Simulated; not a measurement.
Run report: Ge3H4, geometry relaxation (part 1 of 3)

Ge3H4 (28 atoms in the cell), computed with DFT PBE, scalar-relativistic, plane waves, PAW, no spin polarisation.

The structure derives from an entry of the Crystallography Open Database. It belongs to a series of runs on one base structure; here: wire along [0 0 1], 12 atoms a period, capped with H. Figures and captions count atoms from 1; the log counts them from 0 in places.

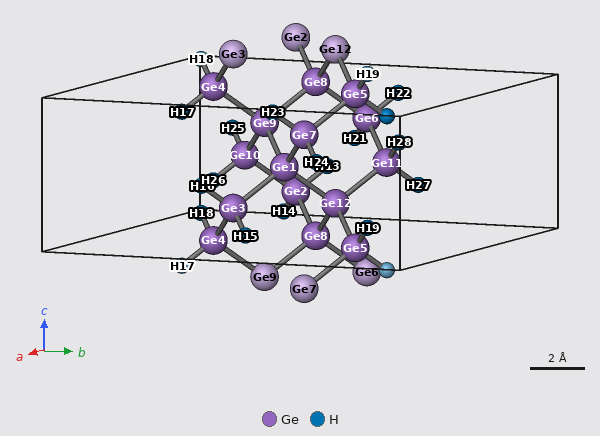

**Figure 1.** The starting structure (ball-and-stick view of the cell of the calculation, with the vacuum cut short, seen slightly off an axis; neighbours outside the cell are drawn fainter; atoms are numbered from 1 in the order of the input). An atom can appear more than once, as a periodic image.

The input
```yaml
crystal:
  lattice:
    - [16.5, 0.0, 0.0]
    - [0.0, 16.8, 0.0]
    - [0.0, 0.0, 5.7610729055]
  atoms:
    - { symbol: Ge, position: [0.5872889834, 0.5, 0.5] }
    - { symbol: Ge, position: [0.3254220332, 0.4142697484, 0.25] }
    - { symbol: Ge, position: [0.6745779668, 0.4142697484, 0.25] }
    - { symbol: Ge, position: [0.5872889834, 0.3285394969, 0.0] }
    - { symbol: Ge, position: [0.5872889834, 0.6714605031, 0.0] }
    - { symbol: Ge, position: [0.3254220332, 0.5857302516, 0.75] }
    - { symbol: Ge, position: [0.6745779668, 0.5857302516, 0.75] }
    - { symbol: Ge, position: [0.4127110166, 0.5, 0.0] }
    - { symbol: Ge, position: [0.5, 0.4142697484, 0.75] }
    - { symbol: Ge, position: [0.4127110166, 0.3285394969, 0.5] }
    - { symbol: Ge, position: [0.4127110166, 0.6714605031, 0.5] }
    - { symbol: Ge, position: [0.5, 0.5857302516, 0.25] }
    - { symbol: H, position: [0.271536008, 0.4671935231, 0.4043322623] }
    - { symbol: H, position: [0.271536008, 0.3613459738, 0.0956677377] }
    - { symbol: H, position: [0.728463992, 0.4671935231, 0.0956677377] }
    - { symbol: H, position: [0.728463992, 0.3613459738, 0.4043322623] }
    - { symbol: H, position: [0.6411750085, 0.2756157222, 0.8456677377] }
    - { symbol: H, position: [0.5334029583, 0.2756157222, 0.1543322623] }
    - { symbol: H, position: [0.6411750085, 0.7243842778, 0.1543322623] }
    - { symbol: H, position: [0.5334029583, 0.7243842778, 0.8456677377] }
    - { symbol: H, position: [0.271536008, 0.5328064769, 0.5956677377] }
    - { symbol: H, position: [0.271536008, 0.6386540262, 0.9043322623] }
    - { symbol: H, position: [0.728463992, 0.5328064769, 0.9043322623] }
    - { symbol: H, position: [0.728463992, 0.6386540262, 0.5956677377] }
    - { symbol: H, position: [0.3588249915, 0.2756157222, 0.6543322623] }
    - { symbol: H, position: [0.4665970417, 0.2756157222, 0.3456677377] }
    - { symbol: H, position: [0.3588249915, 0.7243842778, 0.3456677377] }
    - { symbol: H, position: [0.4665970417, 0.7243842778, 0.6543322623] }
basis:
  ecutwfc: 420
kpoints:
  mp_grid: { grid: [1, 1, 10] }
hamiltonian:
  xc: pbe
scf:
  occupations: { method: gaussian, width: 0.05 }
output:
  forces: true
  stress: true
  eigenvalues: true
  populations: true
  write_density: true
  write_potential: true
  elf: true
  volumetric_format: npy
relax:
  adjacent_minimum: "off"
  f_tol: 0.02
  max_steps: 45
  cell: { fix: [a, b, alpha, beta, gamma], stress_tol: 0.03 }
```

Hardware: 4 threads of Intel Xeon @ 2.50GHz (Skylake/Cascade Lake), 32 GiB of memory available, shared host.

Command:
```bash
dft run input.yaml --threads 4 --pin off --max-ram 11264MiB --backend cpu --events-out ev --progress --plain --runs-dir out
```

The program's output
```
Engine: dft, x86_64-unknown-linux-gnu
Pseudopotentials: kind: paw
Pseudopotential: Ge, paw, valence charge 14, recommended cutoff 420 eV (normal), Ge.paw
Pseudopotential: H, paw, valence charge 1, recommended cutoff 420 eV (normal), H.paw
Functional definition: PBE
  parameter kappa = 0.804
  parameter beta = 0.06672455060314922
  exchange = pbe_x(kappa = kappa, mu = beta*pi^2/3)
  correlation = pbe_c(beta = beta)
Crystal: 28 atoms, lattice volume = 1596.969 Å³
Basis set: ecut = 420 eV, 31193 PW (Γ), exchange–correlation on 240×240×80 points (8 copies of the dense FFT grid, shifted against one another)
Bands: 120, of which v1, the nominal top of the filled ones, is band 92 counted from 1 (91 counted from 0)
Symmetry: 4 space group operations
Space group: P2221 (ITA 17), of the structure as read, at distance tolerance 1.2e-4 Å
k-points: 6 of 10
Non-local potential: Ge, projectors of the file, l = 0: 2, l = 1: 2, l = 2: 3, l = 3: 1
Non-local potential: H, projectors of the file, l = 0: 2, l = 1: 1
PAW form: soft (Blöchl's): semilocal exchange-correlation on the pseudo side does not see the compensation charge
PAW one-centre angular grid: Ge, 590 points (default); XC on 64 Gauss nodes
PAW one-centre angular grid: H, 110 points (default); XC on 64 Gauss nodes
Initial density: superposition of atomic densities (neutral atoms: chi_scale 0, normalization atom), corrected by the library's trained network
Initial wavefunctions: pseudopotential atomic-orbital guess
Functional: x = pbe(κ = 0.804, μ = 0.2195149727645171), c = pbe(β = 0.06672455060314922)
SCF iter   1: F=—  HF=-51789.740665 eV  |F-HF|=—  |Δ(HF+E_count)|=         —  Δρ=1.01e-3  dr2=2.15e-2  ethr=1.77e-3  ⟨swp⟩=7.2  Hψ=3068  notcnv=0  defer=16
preconditioner: auto → Resta (q_TF=auto, 1.903 Å⁻¹)  ε∞=1.3  [insulator: Δε(μ)=2.945 eV  Ē_g=21.574 eV  σ=0.050 eV  W_gap=1.00  n_scr=184 (ndim 8)  ℏωp=12.6 eV  f_vac=0.707  D(μ)=0.00/eV (n_scr^D=0)  ε∞_Penn≈1.3  vacuum switching on, ρ_ref=3.4e-2 e/Å³]
SCF iter   2: F=—  HF=-51789.751309 eV  |F-HF|=—  |Δ(HF+E_count)|=   1.06e-2  Δρ=5.18e-4  dr2=4.80e-3  ethr=1.17e-5  ⟨swp⟩=2.0  Hψ=1419  notcnv=0  defer=129
SCF iter   3: F=—  HF=-51789.754979 eV  |F-HF|=—  |Δ(HF+E_count)|=   3.67e-3  Δρ=1.85e-4  dr2=1.31e-3  ethr=2.61e-6  ⟨swp⟩=2.0  Hψ=1143  notcnv=0  defer=129
SCF iter   4: F=—  HF=-51789.755854 eV  |F-HF|=—  |Δ(HF+E_count)|=   8.75e-4  Δρ=8.52e-5  dr2=2.21e-4  ethr=7.12e-7  ⟨swp⟩=2.0  Hψ=726  notcnv=0  defer=129
SCF iter   5: F=—  HF=-51789.755899 eV  |F-HF|=—  |Δ(HF+E_count)|=   4.48e-5  Δρ=3.31e-5  dr2=3.77e-5  ethr=1.20e-7  ⟨swp⟩=2.0  Hψ=1088  notcnv=0  defer=129
SCF iter   6: F=—  HF=-51789.756026 eV  |F-HF|=—  |Δ(HF+E_count)|=   1.28e-4  Δρ=8.02e-6  dr2=1.06e-6  ethr=2.05e-8  ⟨swp⟩=3.0  Hψ=1143  notcnv=0  defer=129
SCF iter   7: F=-51789.756028 eV  HF=-51789.756028 eV  |F-HF|=2.38e-7  |Δ(HF+E_count)|=   1.49e-6  Δρ=2.46e-6  dr2=9.04e-8  ethr=5.43e-11  ⟨swp⟩=17.0  Hψ=6002  notcnv=0
SCF 1 converged in 7 iterations: F = -51789.756028 eV  dr2 = 9.04e-8
  greatest PAW one-centre occupation: 0.998 electrons in one spin orbital (limit 2), on the Ge atom at site 10 (counted from 0), in its partial waves of l = 2
relax step   1: F+E_penalty+E_count = -51789.75602799 eV  Δ(F+E_penalty+E_count) = +0.000e0 eV  max|allowed force component| = 5.832e-1 eV/Å  Δτ_max = 0.0000 Å  P = +0.013 GPa  Ω = 1596.969 Å³  fix = [a, b, alpha, beta, gamma]  reactions: a -0.067, b -0.068 GPa  (7 SCF iters, dr2 threshold 1.00e-7 eV, accepted)
Crystal: 28 atoms, lattice volume = 1616.267 Å³
Basis set: ecut = 420 eV, 31609 PW (Γ), exchange–correlation on 240×240×80 points (8 copies of the dense FFT grid, shifted against one another)
Initial density: handed on by an earlier stage of this run
Initial wavefunctions: those handed on with the density
iter 1 solved again at ethr=4.92e-4 eV; its pass at ethr=3.10e-3 eV (dr2=9.06e-1 eV) is discarded
SCF iter   1: F=—  HF=-51790.216813 eV  |F-HF|=—  |Δ(HF+E_count)|=         —  Δρ=1.01e-2  dr2=9.10e-1  ethr=4.92e-4  ⟨swp⟩=4.2  Hψ=3463  notcnv=0
preconditioner: auto → Resta (q_TF=auto, 1.899 Å⁻¹)  ε∞=1.6  [insulator: Δε(μ)=2.831 eV  Ē_g=9.235 eV  σ=0.050 eV  W_gap=1.00  n_scr=184 (ndim 8)  ℏωp=7.4 eV  f_vac=0.704  D(μ)=0.00/eV (n_scr^D=0)  ε∞_Penn≈1.6  vacuum switching on, ρ_ref=6.2e-3 e/Å³]
SCF iter   2: F=—  HF=-51790.085409 eV  |F-HF|=—  |Δ(HF+E_count)|=   1.31e-1  Δρ=4.92e-3  dr2=2.08e-1  ethr=4.92e-4  ⟨swp⟩=3.3  Hψ=1062  notcnv=0  defer=1
SCF iter   3: F=—  HF=-51790.073166 eV  |F-HF|=—  |Δ(HF+E_count)|=   1.22e-2  Δρ=8.18e-4  dr2=5.02e-2  ethr=1.13e-4  ⟨swp⟩=3.3  Hψ=1162  notcnv=0  defer=1
SCF iter   4: F=—  HF=-51790.062865 eV  |F-HF|=—  |Δ(HF+E_count)|=   1.03e-2  Δρ=2.21e-4  dr2=8.00e-4  ethr=2.73e-5  ⟨swp⟩=2.8  Hψ=1017  notcnv=0  defer=11
SCF iter   5: F=—  HF=-51790.063182 eV  |F-HF|=—  |Δ(HF+E_count)|=   3.17e-4  Δρ=5.24e-5  dr2=6.99e-5  ethr=4.35e-7  ⟨swp⟩=2.0  Hψ=1060  notcnv=0  defer=31
SCF iter   6: F=—  HF=-51790.063219 eV  |F-HF|=—  |Δ(HF+E_count)|=   3.69e-5  Δρ=1.46e-5  dr2=3.47e-6  ethr=3.80e-8  ⟨swp⟩=2.0  Hψ=1143  notcnv=0  defer=31
iter 7 did not close the SCF: its close was put off until two iterations running show no level that it waits for move by more than its bar (scf_convergence_deferred on its scf_iter line)
SCF iter   7: F=-51790.063221 eV  HF=-51790.063221 eV  |F-HF|=6.99e-7  |Δ(HF+E_count)|=   1.68e-6  Δρ=5.47e-6  dr2=3.73e-7  ethr=1.52e-9  ⟨swp⟩=17.5  Hψ=7039  notcnv=0
SCF iter   8: F=-51790.063221 eV  HF=-51790.063221 eV  |F-HF|=1.10e-7  |Δ(HF+E_count)|=   8.14e-7  Δρ=1.53e-6  dr2=3.05e-8  ethr=2.03e-10  ⟨swp⟩=10.3  Hψ=4801  notcnv=0
SCF 2 converged in 8 iterations: F = -51790.063221 eV  dr2 = 3.05e-8
[... from here on the iterations of each SCF are left out, up to the last one ...]
relax step   2: F+E_penalty+E_count = -51790.06322149 eV  Δ(F+E_penalty+E_count) = -3.072e-1 eV  max|allowed force component| = 3.718e-1 eV/Å  Δτ_max = 0.1933 Å  P = -0.063 GPa  Ω = 1616.267 Å³  energy of the carried Pulay correction = -2.891e-3 eV  fix = [a, b, alpha, beta, gamma]  reactions: a -0.052, b -0.052 GPa  (8 SCF iters, dr2 threshold 2.80e-6 eV, accepted)
Crystal: 28 atoms, lattice volume = 1616.905 Å³
Basis set: ecut = 420 eV, 31641 PW (Γ), exchange–correlation on 240×240×80 points (8 copies of the dense FFT grid, shifted against one another)
preconditioner: auto → Resta (q_TF=auto, 1.899 Å⁻¹)  ε∞=1.6  [insulator: Δε(μ)=3.065 eV  Ē_g=9.277 eV  σ=0.050 eV  W_gap=1.00  n_scr=184 (ndim 8)  ℏωp=7.4 eV  f_vac=0.706  D(μ)=0.00/eV (n_scr^D=0)  ε∞_Penn≈1.6  vacuum switching on, ρ_ref=6.2e-3 e/Å³]
SCF 3 converged in 8 iterations: F = -51790.279533 eV  dr2 = 2.99e-9
relax step   3: F+E_penalty+E_count = -51790.27953333 eV  Δ(F+E_penalty+E_count) = -2.163e-1 eV  max|allowed force component| = 1.064e-1 eV/Å  Δτ_max = 0.0767 Å  P = -0.016 GPa  Ω = 1616.905 Å³  energy of the carried Pulay correction = -2.986e-3 eV  fix = [a, b, alpha, beta, gamma]  reactions: a -0.045, b -0.045 GPa  (8 SCF iters, dr2 threshold 2.80e-6 eV, accepted)
Crystal: 28 atoms, lattice volume = 1630.581 Å³
Basis set: ecut = 420 eV, 31853 PW (Γ), exchange–correlation on 240×240×80 points (8 copies of the dense FFT grid, shifted against one another)
preconditioner: auto → Resta (q_TF=auto, 1.897 Å⁻¹)  ε∞=1.6  [insulator: Δε(μ)=3.168 eV  Ē_g=9.281 eV  σ=0.050 eV  W_gap=1.00  n_scr=184 (ndim 8)  ℏωp=7.4 eV  f_vac=0.707  D(μ)=0.00/eV (n_scr^D=0)  ε∞_Penn≈1.6  vacuum switching on, ρ_ref=6.2e-3 e/Å³]
SCF 4 converged in 7 iterations: F = -51790.365299 eV  dr2 = 4.18e-8
relax step   4: F+E_penalty+E_count = -51790.36529879 eV  Δ(F+E_penalty+E_count) = -8.577e-2 eV  max|allowed force component| = 5.527e-2 eV/Å  Δτ_max = 0.0970 Å  P = -0.013 GPa  Ω = 1630.581 Å³  energy of the carried Pulay correction = -5.013e-3 eV  fix = [a, b, alpha, beta, gamma]  reactions: a -0.028, b -0.029 GPa  (7 SCF iters, dr2 threshold 7.08e-7 eV, accepted)
Crystal: 28 atoms, lattice volume = 1642.592 Å³
Basis set: ecut = 420 eV, 32049 PW (Γ), exchange–correlation on 240×240×80 points (8 copies of the dense FFT grid, shifted against one another)
preconditioner: auto → Resta (q_TF=auto, 1.894 Å⁻¹)  ε∞=1.6  [insulator: Δε(μ)=3.302 eV  Ē_g=9.292 eV  σ=0.050 eV  W_gap=1.00  n_scr=192 (ndim 8)  ℏωp=7.3 eV  f_vac=0.709  D(μ)=0.00/eV (n_scr^D=0)  ε∞_Penn≈1.6  vacuum switching on, ρ_ref=6.3e-3 e/Å³]
SCF 5 converged in 9 iterations: F = -51790.364667 eV  dr2 = 8.11e-10
relax step   5: F+E_penalty+E_count = -51790.36466738 eV  Δ(F+E_penalty+E_count) = +6.314e-4 eV  max|allowed force component| = 1.187e-1 eV/Å  Δτ_max = 0.2000 Å  P = -0.018 GPa  Ω = 1642.592 Å³  energy of the carried Pulay correction = -6.780e-3 eV  fix = [a, b, alpha, beta, gamma]  reactions: a -0.008, b -0.008 GPa  (9 SCF iters, dr2 threshold 1.91e-7 eV, accepted)
Crystal: 28 atoms, lattice volume = 1643.963 Å³
Basis set: ecut = 420 eV, 32081 PW (Γ), exchange–correlation on 240×240×80 points (8 copies of the dense FFT grid, shifted against one another)
preconditioner: auto → Resta (q_TF=auto, 1.894 Å⁻¹)  ε∞=1.6  [insulator: Δε(μ)=3.269 eV  Ē_g=9.284 eV  σ=0.050 eV  W_gap=1.00  n_scr=192 (ndim 8)  ℏωp=7.3 eV  f_vac=0.707  D(μ)=0.00/eV (n_scr^D=0)  ε∞_Penn≈1.6  vacuum switching on, ρ_ref=6.3e-3 e/Å³]
SCF 6 converged in 6 iterations: F = -51790.408421 eV  dr2 = 6.10e-7
  greatest PAW one-centre occupation: 0.998 electrons in one spin orbital (limit 2), on the Ge atom at site 3 (counted from 0), in its partial waves of l = 2
relax step   6: F+E_penalty+E_count = -51790.40842075 eV  Δ(F+E_penalty+E_count) = -4.375e-2 eV  max|allowed force component| = 1.932e-2 eV/Å  Δτ_max = 0.0542 Å  P = +0.005 GPa  Ω = 1643.963 Å³  energy of the carried Pulay correction = -6.981e-3 eV  fix = [a, b, alpha, beta, gamma]  reactions: a +0.002, b +0.002 GPa  (6 SCF iters, dr2 threshold 8.80e-7 eV, accepted)
Initial wavefunctions: pseudopotential atomic-orbital guess (no wavefunctions were taken with the density)
iter 1 solved again at ethr=3.32e-7 eV; its pass at ethr=3.10e-3 eV (dr2=6.10e-4 eV) is discarded
SCF iter   1: F=—  HF=-51790.277508 eV  |F-HF|=—  |Δ(HF+E_count)|=         —  Δρ=4.64e-4  dr2=1.17e-4  ethr=3.32e-7  ⟨swp⟩=4.5  Hψ=4906  notcnv=0
preconditioner: auto → Resta (q_TF=auto, 1.894 Å⁻¹)  ε∞=1.6  [insulator: Δε(μ)=3.266 eV  Ē_g=9.234 eV  σ=0.050 eV  W_gap=1.00  n_scr=192 (ndim 8)  ℏωp=7.3 eV  f_vac=0.707  D(μ)=0.00/eV (n_scr^D=0)  ε∞_Penn≈1.6  vacuum switching on, ρ_ref=6.2e-3 e/Å³]
SCF iter   2: F=—  HF=-51790.368188 eV  |F-HF|=—  |Δ(HF+E_count)|=   9.07e-2  Δρ=2.32e-4  dr2=3.63e-5  ethr=6.36e-8  ⟨swp⟩=3.8  Hψ=1242  notcnv=0
SCF iter   3: F=—  HF=-51790.403948 eV  |F-HF|=—  |Δ(HF+E_count)|=   3.58e-2  Δρ=1.01e-4  dr2=9.33e-6  ethr=1.98e-8  ⟨swp⟩=3.2  Hψ=1238  notcnv=0  defer=15
SCF iter   4: F=—  HF=-51790.415057 eV  |F-HF|=—  |Δ(HF+E_count)|=   1.11e-2  Δρ=2.70e-5  dr2=1.65e-6  ethr=5.07e-9  ⟨swp⟩=3.0  Hψ=1088  notcnv=0  defer=23
SCF iter   5: F=—  HF=-51790.416309 eV  |F-HF|=—  |Δ(HF+E_count)|=   1.25e-3  Δρ=7.54e-6  dr2=1.86e-7  ethr=8.99e-10  ⟨swp⟩=2.0  Hψ=1324  notcnv=0  defer=23
SCF iter   6: F=—  HF=-51790.416475 eV  |F-HF|=—  |Δ(HF+E_count)|=   1.66e-4  Δρ=1.64e-6  dr2=1.11e-8  ethr=1.01e-10  ⟨swp⟩=2.5  Hψ=1265  notcnv=0  defer=25
SCF iter   7: F=—  HF=-51790.416492 eV  |F-HF|=—  |Δ(HF+E_count)|=   1.65e-5  Δρ=3.67e-7  dr2=1.23e-9  ethr=6.01e-12  ⟨swp⟩=3.0  Hψ=1264  notcnv=0  defer=25
SCF iter   8: F=—  HF=-51790.416493 eV  |F-HF|=—  |Δ(HF+E_count)|=   1.16e-6  Δρ=7.06e-8  dr2=1.14e-10  ethr=1.00e-12  ⟨swp⟩=2.2  Hψ=1132  notcnv=0  defer=25
SCF iter   9: F=-51790.416493 eV  HF=-51790.416493 eV  |F-HF|=9.02e-10  |Δ(HF+E_count)|=   2.87e-8  Δρ=2.56e-8  dr2=1.48e-11  ethr=1.00e-12  ⟨swp⟩=14.7  Hψ=4365  notcnv=0
SCF 7 converged in 9 iterations: F = -51790.416493 eV  dr2 = 1.48e-11
  greatest PAW one-centre occupation: 0.998 electrons in one spin orbital (limit 2), on the Ge atom at site 4 (counted from 0), in its partial waves of l = 2
relax step   7: F+E_penalty+E_count = -51790.41649274 eV  Δ(F+E_penalty+E_count) = -8.072e-3 eV  max|allowed force component| = 1.942e-2 eV/Å  Δτ_max = 0.0000 Å  P = +0.009 GPa  Ω = 1643.963 Å³  fix = [a, b, alpha, beta, gamma]  reactions: a +0.003, b +0.003 GPa  stress off target by 1.92e-2 GPa on what of the cell is left free  SCF on the basis re-selected at this cell (its energy is not comparable with the rows above)  (9 SCF iters)
```

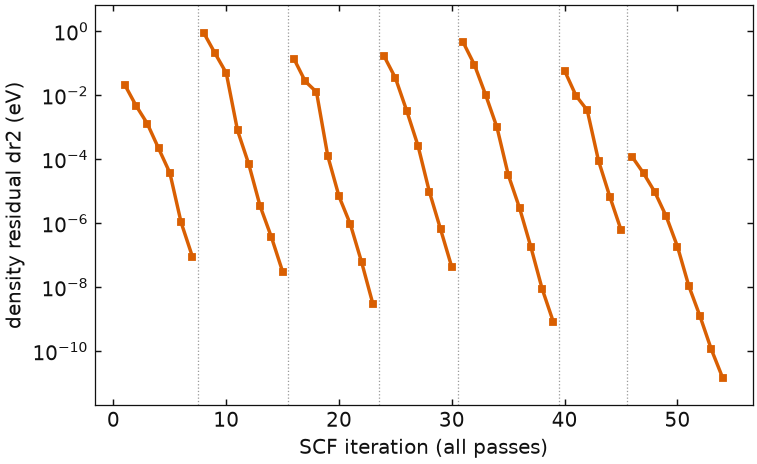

**Figure 2.** Convergence of the self-consistent field: density residual dr2 against the SCF iteration. The dotted lines part the SCF passes of the relaxation: geometry steps, rejected trials and re-solves on a re-selected basis. The 7 passes take 6 to 9 iterations each, 54 in all.

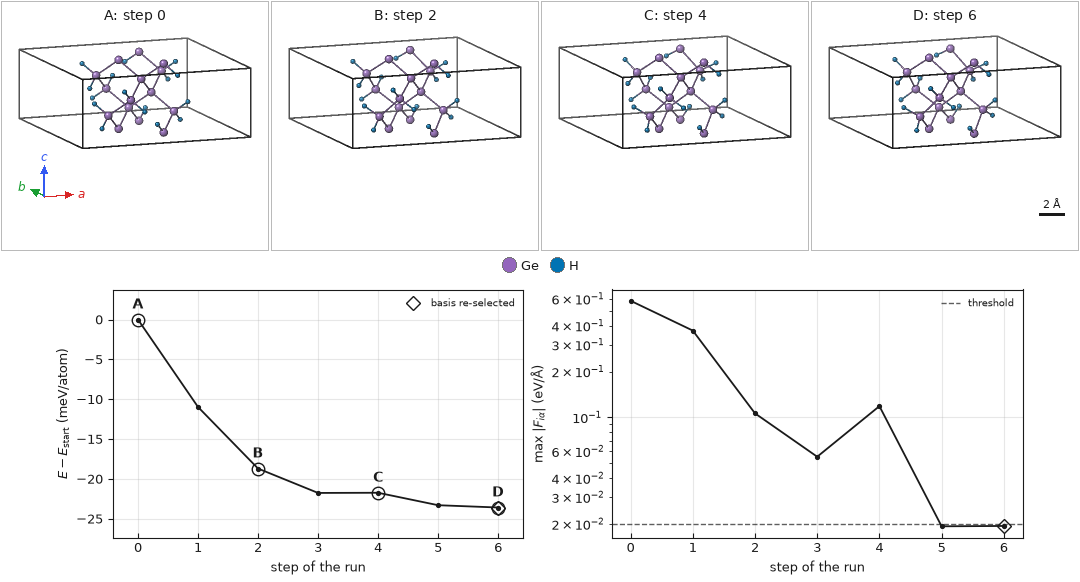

**Figure 3.** Frames of the relaxation (ball-and-stick view of the cell of the calculation, with the vacuum cut short, seen slightly off an axis) above the curves, on which the letters mark them (the first geometry is step 0 here and step 1 in the log).

Time and hardware: the PBE cell relaxation behind this (28 atoms in its input) took 5.1 min (wall time) on 4 threads of Intel Xeon Platinum 8175M (Skylake/Cascade Lake). The machine was shared, so the time is rough. The program was a development build.
